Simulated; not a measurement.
# The band structure of SnS

Two layers of SnS, with a = 3.987 Å and b = 4.334 Å in the plane. These bands were taken from a PBE calculation by the program (a plane-wave cutoff of 420 eV and 8 × 8 × 1 k-points). Dots are the computed points. Zero is the top of the valence band.

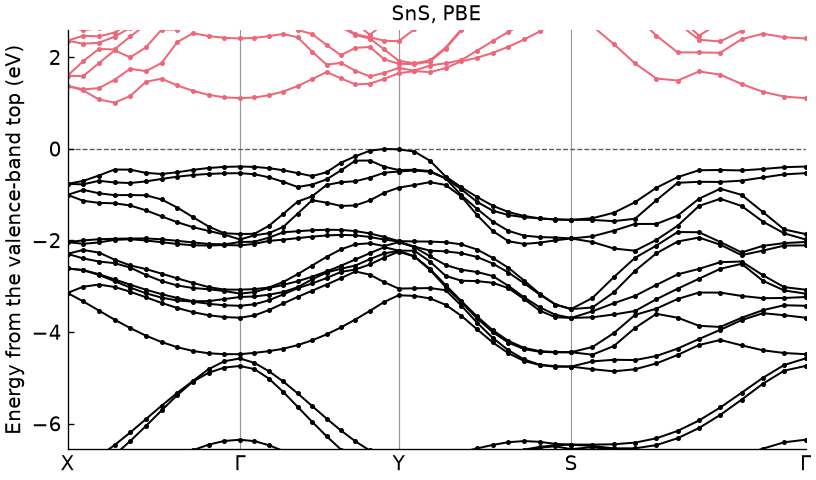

Along this path the valence-band top lies between Y and Γ (about 9 % of the way from Y) and the conduction-band bottom between X and Γ (about 27 % of the way from X). The gap between them is 1.01 eV and indirect; the smallest vertical gap is 1.46 eV, between X and Γ (about 27 % of the way from X). Gaps from PBE tend to fall short of measured ones, often by a third or more. Spin–orbit coupling is left out.

Cost of the run (SCF, fields at the nuclei and bands, PBE, SnS, 8 atoms, k-mesh 8×8×1, cutoff 420 eV): 18 s of wall time on 4 threads of Arm Neoverse V2, shared host.
